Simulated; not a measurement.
# Charge state −1 of Se_H-Au_Be in BeH2 (Ibam), part 2 of 2

How does the lattice of BeH2 (Ibam) respond to Se_H-Au_Be at charge −1, and which states lie at the filling edge? The model is a cell of 72 host atoms with 1 H and 1 Be taken out and 1 Se and 1 Au put in.

Plane-wave PAW DFT, PBEsol; relaxation and single points of a defect supercell at fixed charge in a uniform background.

So far: Set-up; Geometry, PBEsol.

### Step 2. Geometry, PBEsol (continued)

Level of this step: plane-wave PAW DFT, PBEsol; relaxation of all atoms of a defect supercell at fixed charge in a uniform background.

Relaxation path:

```csv
step,energy less that of the first step (eV),largest force component (eV/Å)
1,0.0000,129.5083
2,-26.8991,26.7224
3,-37.9196,12.8431
4,-41.8483,5.0750
5,-43.3579,1.8368
6,-43.8812,0.6474
7,-44.0115,0.2178
8,-43.9107,0.3906
9,-44.0421,0.0629
10,-44.0485,0.0489
11,-44.0551,0.0520
12,-44.0611,0.1078
13,-44.0717,0.3406
14,-44.0850,0.3778
15,-44.1289,0.1886
16,-44.1525,0.1776
17,-44.1618,0.1335
18,-44.1587,0.1800
19,-44.1657,0.0398
20,-44.1672,0.0140
```

Relaxation steps 8, 18 were tried and not accepted.

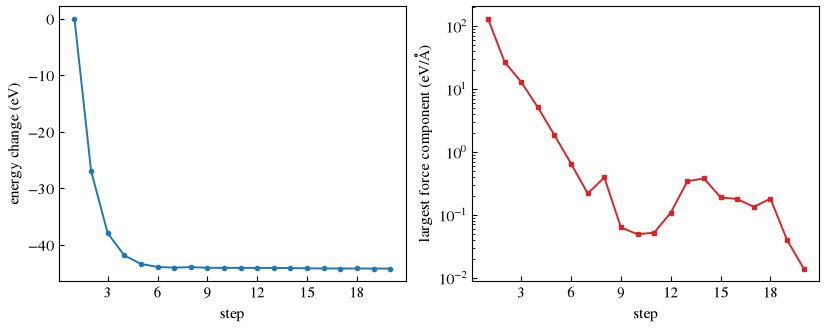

Energy and largest force along the relaxation.

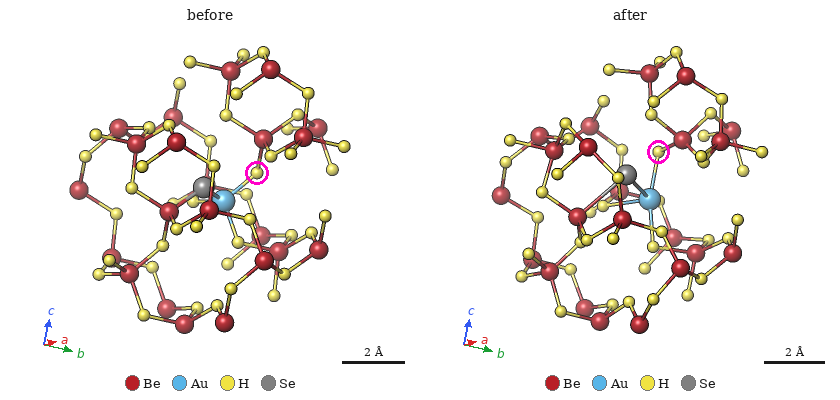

Before and after: the atoms that start within 5 Å of the centre. H41, which moves most, is ringed if it is among them.

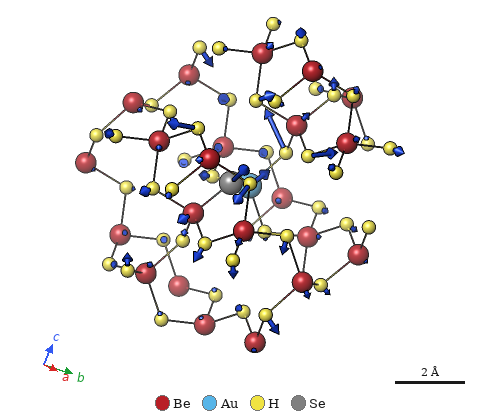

Displacements in the relaxation from the typed sites near the centre, exaggerated, the mean shift taken out; the longest in the cell stands for 1.05 Å.

The atoms that moved most (Å, from the sites as typed, ahead of the random displacement, the mean shift of all atoms taken out):

```csv
atom,dx,dy,dz,length
H41,0.302,0.174,-0.993,1.052
Se55,0.291,0.918,0.262,0.998
H39,-0.490,0.614,-0.329,0.852
H64,-0.606,0.445,0.254,0.794
H58,0.576,-0.463,0.200,0.766
Au14,0.467,-0.237,-0.047,0.526
H61,-0.047,-0.437,-0.286,0.524
H33,0.314,0.330,0.254,0.522
```

The largest force component ends at 0.0140 eV/Å, within the tolerance of 0.02 eV/Å. The energy fell by 44.17 eV, counted from the randomly displaced start.

Neighbours of the ideal centre at the end:

```csv
atom,distance (Å)
Au14,1.172
Se55,1.606
H66,1.864
H70,2.101
H43,2.199
H41,2.286
Be23,2.298
Be21,2.641
```

### Step 3. Levels and charges at this geometry

The relaxed structure is kept and the sampling changed to a 2×2×2 shifted mesh. This run also reports how far each state near the gap is spread, and the spin density at the nuclei.

The sampling is now a 2×2×2 shifted mesh.

File qm1_M1.point/input.yaml:

```yaml
crystal:
  checkpoint: "../qm1_M1.relax.run"
  host: checkpoint
total_charge: -1
basis:
  ecutwfc: 420
  xc_grid: 2
hamiltonian:
  xc: pbesol
kpoints:
  mp_grid: { grid: [2, 2, 2], shift: [0.5, 0.5, 0.5] }
magnetization:
  spin_polarized: true
  initial_magnetization: 1
  spin_locking: { lock_magnetization: hard }
scf:
  occupations: { method: fermi_dirac, width: 0.01 }
  max_iter: 60
output:
  forces: true
  eigenvalues: true
  charged_corrections:
    epsilon: [3.63, 3.74, 3.59]
    static_epsilon: [4.37, 5.16, 5.26]
    defect_position: [0.46636, 0.53364, 0.277552]
  eigenstates: { localisation: true }
  populations: true
  efg: {}
checkpoint:
  read: "../qm1_M1.relax.run"
  write: "../qm1_M1.point.run"
  compress: false
  write_wavefunctions: false
  write_every: 100000
```

The run is started by

```console
$ dft run input.yaml --threads 4 --pin off --max-ram 7536MiB --backend cpu --events-out ev --progress --plain --runs-dir out
```

Numbers of over 12 decimals in the logs are rounded to 6 here.

Output:

```text
[...]
crystal.checkpoint: the structure is that of <dir>, a `relax` run, at its step 20: its result, under pbesol at a charge of -1 e; 72 atoms read, 0 with a starting moment; crystal.structure_sha256 for this input is
Au: output.efg is read without spin–orbit coupling, which moves field gradients at and beside such atoms by some per cent and up to a factor of two; PAW files take it under magnetization.noncollinear and magnetization.spin_orbit
[...]
Crystal: 72 atoms, lattice volume = 527.207 Å³
Basis set: ecut = 420 eV, 10305 PW (Γ), exchange–correlation on 160×120×144 points (8 copies of the dense FFT grid, shifted against one another)
Bands: 137, of which v1, the nominal top of the filled ones, is band 65 counted from 1 (64 counted from 0)
Symmetry: 1 space group operations
[...]
k-points: 4 of 8 (time reversal used)
[...]
Stability of the state it starts from, as read at its close in the collinear treatment: not read negative (Ritz values of 1 − χ₀K, real part plus size of imaginary part, from 1.1 to 1.2, by its mixing steps under no symmetry); [...]
Starting moments: Σ|m| = 1 μB on 72 of 72 sites; this step starts from the density that it was given
[...]
iter 1 solved again at ethr=5.84e-6 eV; its pass at ethr=3.10e-3 eV (dr2=7.53e-3 eV) is discarded
[...]
SCF iter   8: F=-21240.450321 eV  HF=-21240.450321 eV  |F-HF|=7.64e-11  |Δ(HF+E_count)|=   5.20e-9  Δρ=2.34e-7 (↑1.89e-7 ↓2.34e-7)  dr2=9.80e-10  dr2_m=7.39e-11  M=1.000 μB ∫|m|=1.071 μB  ethr=6.21e-12  ⟨swp⟩=3.0  Hψ=2126  notcnv=0
SCF 1 converged in 8 iterations: F = -21240.450321 eV  dr2 = 9.80e-10
[...]
SCF converged after 8 iterations
[...]
Magnetization: 1.0000 μB (65.0000 up, 64.0000 down)
Absolute magnetization: 1.0599 μB (∫|ρ↑−ρ↓|, with the PAW one-centre terms)
[...]
Per-site moments (μB) at R_I (Å): [(2.7691779573594375e-7, 0.585382), (7.460402042034661e-5, 0.581862), (0.000422627, 0.582806), [... 69 left out ...]
Free energy (F): -21240.450321 eV
[...]
Internal energy: -21240.450321 eV  (E = F + TS)
E sigma→0 (E₀):  -21240.450321 eV
Fermi energy:    2.930869 (↑ 4.140864, ↓ 2.575812) eV
[...]
--- Forces (eV/Å), atoms counted from 1 ---
  atom   1  Be     0.07637539    -0.07347106     0.01400894
  atom   2  Be    -0.01768999     0.01450055     0.01446619
  [... 11 atoms left out ...]
  atom  14  Au     0.03385195    -0.01295205    -0.13478844
  [... 6 atoms left out ...]
  atom  21  Be    -0.02090831     0.03073194    -0.00452161
  [... 1 atom left out ...]
  atom  23  Be    -0.01705538    -0.06358647    -0.00619023
  [... 2 atoms left out ...]
  atom  26  H     -0.05462814     0.01383320    -0.01067606
  [... 14 atoms left out ...]
  atom  41  H     -0.03094954    -0.01142589    -0.00427818
  [... 1 atom left out ...]
  atom  43  H      0.00370065     0.02214137     0.00768995
  [... 11 atoms left out ...]
  atom  55  Se     0.05573945     0.06808655     0.08264611
  [... 2 atoms left out ...]
  atom  58  H      0.00647693    -0.01536311     0.01082297
  [... 7 atoms left out ...]
  atom  66  H     -0.03853931    -0.00319655     0.08569749
  [... 3 atoms left out ...]
  atom  70  H      0.02999178     0.01619942     0.04706425
  [... 2 atoms left out ...]
  max |Σ_I F_I| component: 2.98e-5 eV/Å
--- PAW observables at the nuclei: V_zz in 10²¹ V/m², potentials from the cell's mean, atoms counted from 1 ---
  [... 26 lines on atoms farther from the defect left out ...]
  atom  14  Au V_zz =   +46.344283   η = 0.3509   by run symmetry: allowed
            electrostatic potential = -16440.739853 V   contact ρ = 13062313.526538 e/Å³   contact ρ_s (e/Å³): all electrons +1.156092, valence +1.770608
  [... 12 lines on atoms farther from the defect left out ...]
  atom  21  Be V_zz =    -0.155622   η = 0.1828   by run symmetry: allowed
[...]
atom  23  Be V_zz =    -0.175687   η = 0.2582   by run symmetry: allowed
[...]
atom  26  H  V_zz =    +1.156926   η = 0.4999   by run symmetry: allowed
[...]
atom  41  H  V_zz =    +0.863027   η = 0.8379   by run symmetry: allowed
[...]
atom  43  H  V_zz =    +0.861189   η = 0.8514   by run symmetry: allowed
[...]
atom  55  Se V_zz =   +34.594501   η = 0.3600   by run symmetry: allowed
[...]
atom  58  H  V_zz =    +1.329943   η = 0.4374   by run symmetry: allowed
[...]
atom  66  H  V_zz =    -0.766296   η = 0.8945   by run symmetry: allowed
[...]
atom  70  H  V_zz =    -0.632139   η = 0.7787   by run symmetry: allowed
[...]
F Makov-Payne    = n/a  (the rows are of the electrons' constant alone; dft place-levels tells what screens the charge)
[...]
--- Band table (eV; the first three rows and the last of 8) ---
[...]
[... further k-points left out ...]
--- Löwdin populations: 72 sites ---
  site symbol       q [e]    m [muB]
     0     Be      0.6204    -0.0009
     1     Be      0.5863    -0.0001
  [... 11 atoms left out ...]
    13     Au     18.5477     0.0895
  [... 6 atoms left out ...]
    20     Be      0.6039     0.0029
  [... 1 atom left out ...]
    22     Be      0.5868    -0.0001
  [... 2 atoms left out ...]
    25      H      1.5856     0.0020
  [... 14 atoms left out ...]
    40      H      1.3365     0.0530
  [... 1 atom left out ...]
    42      H      1.5518     0.0087
  [... 11 atoms left out ...]
    54     Se     16.8368     0.3356
  [... 2 atoms left out ...]
    57      H      1.5697     0.0022
  [... 7 atoms left out ...]
    65      H      1.3586     0.0065
  [... 3 atoms left out ...]
    69      H      1.4839     0.0181
  [... 2 atoms left out ...]
  spilling = 0.050165 (of n_electrons = 129.000000)
```

Run time: 45 s. Hardware: 4 threads of Arm Neoverse V2, shared host; peak memory 2 GiB; 2.9 min of CPU time.

Under PBEsol at a 2×2×2 shifted mesh the largest force component on this structure is 0.23 eV/Å, so it isn't at rest in these settings.

From eigenstates.tsv, first k-point; energies on the run's zero. The participation number counts the atoms that a state is spread over, of 72; bands count from 0.

```csv
spin,band,energy (eV),occupation,participation,largest share on,share
down,58,-0.163,1.00,35.6,H25,0.09
down,59,0.132,1.00,19.8,Au14,0.17
down,60,0.374,1.00,15.2,Au14,0.15
down,61,1.282,1.00,8.3,Se55,0.31
down,62,1.561,1.00,12.3,Au14,0.19
down,63,2.110,1.00,8.7,Se55,0.30
down,64,3.191,0.00,11.5,Se55,0.20
down,65,5.588,0.00,62.6,H52,0.03
down,66,5.771,0.00,65.2,H49,0.03
down,67,5.856,0.00,55.7,Au14,0.04
down,68,5.966,0.00,60.7,Be2,0.03
up,59,0.039,1.00,23.9,Au14,0.15
up,60,0.328,1.00,15.5,Au14,0.14
up,61,1.202,1.00,8.3,Se55,0.31
up,62,1.487,1.00,12.3,Au14,0.19
up,63,2.007,1.00,8.6,Se55,0.31
up,64,2.879,1.00,12.1,Se55,0.19
up,65,5.561,0.00,61.5,H52,0.03
up,66,5.748,0.00,65.6,H49,0.03
up,67,5.819,0.00,53.5,Au14,0.04
up,68,5.942,0.00,61.0,Be2,0.03
up,69,6.108,0.00,64.0,H45,0.03
```

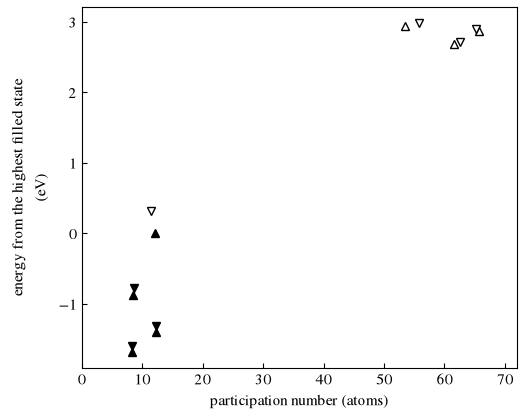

States next to the filling edge at the first k-point: energy against spread. Filled marks are occupied, open marks empty; triangles up and down are the spins.

Under PBEsol at the first k-point of a 2×2×2 shifted mesh, the highest filled state is spin up, spread over 12 of 72 atoms, and the lowest empty one, 0.31 eV above it, is spin down, spread over 12 of 72 atoms.

Valence electrons by atom (Löwdin), nearest atoms first, with the excess over far atoms of the same element, which can also hold differences between inequivalent host sites (the log counts sites from 0):

```csv
atom,distance from the centre (Å),electrons,excess
Au14,1.17,18.548,-
Se55,1.61,16.837,-
H66,1.86,1.359,-0.225
H70,2.10,1.484,-0.100
H43,2.20,1.552,-0.032
H41,2.29,1.337,-0.247
Be23,2.30,0.587,0.006
Be21,2.64,0.604,0.023
```

The largest moments in the atoms' spheres: Se55 0.14, H64 0.10, Au14 0.06, H41 0.02, H39 0.02, H69 0.02 μB.

Isotropic hyperfine couplings from the contact spin densities (Fermi contact term with core polarisation, no dipolar part), the largest:

```csv
atom,isotope,distance from the centre (Å),contact spin density (e/Å³),A (MHz)
H64,1H,3.85,0.468,309.8
H39,1H,4.01,0.0978,64.8
H41,1H,2.29,0.0943,62.5
H69,1H,4.65,0.0886,58.7
H48,1H,4.55,0.0848,56.2
H25,1H,3.75,0.0633,41.9
H29,1H,3.83,0.0589,39.0
H53,1H,4.00,0.0421,27.9
H60,1H,3.25,0.0363,24.1
H43,1H,2.20,0.0348,23.1
```

### Step 4. Results

```
charge                                                                 : −1
total moment                                                           : 1.00 μB, locked in the input
energy gained in the first finished relaxation of this state as set up : 44.17 eV, from the randomly displaced start
largest displacement from the ideal sites                              : 1.05 Å
atoms nearest to the centre                                            : Au 1.17, Se 1.61, H 1.86, H 2.10, H 2.20, H 2.29, Be 2.30 Å
highest filled state at the first k-point                              : spin up, spread over 12 of 72 atoms
lowest empty state at the first k-point                                : 0.31 eV above it, spin down, spread over 12 of 72 atoms
```

What this shows: At charge −1 the cell relaxes by 44.17 eV from its start (a figure that depends in part on that start) in its first finished relaxation; after the last one (PBEsol) atoms stand up to 1.05 Å from the ideal sites; at the first k-point the highest filled state is spread over 12 of 72 atoms and the lowest empty one lies 0.31 eV above it. The energy fell by 44.167 eV from the randomly displaced start; against the sites as typed, H41 ends farthest off, by 1.05 Å, once the mean shift is taken out. Atoms in the farther half of the cell moved by 0.12 Å (median): the host may distort by itself, the coarse k-points may move its atoms, or the cell is too small for the defect's strain, so these moves and energies may not be those of an isolated defect. Limits: the images are only 8.0 Å apart; PBEsol makes the gap too small and tends to spread out bound carriers; spin–orbit coupling, which can matter with heavy atoms, is left out; force components of up to 0.23 eV/Å remain in a run at the final settings.

[Logs are printed without paths, hosts, clocks, repeated set-up lines and the standing remarks that a program may print on its own settings, such as how far it seeks lower states.]

[Hosts, paths, dates, database ids (printed as entryN), source tags and the programs' standing remarks are cut or masked in the printed files.]

[A defect's name tells the site on which it was built; relaxed atoms can leave that site.]

[For some hosts the program warned that the k-mesh of the response run may be too coarse for force constants and the static dielectric constant; such warnings are not shown here.]
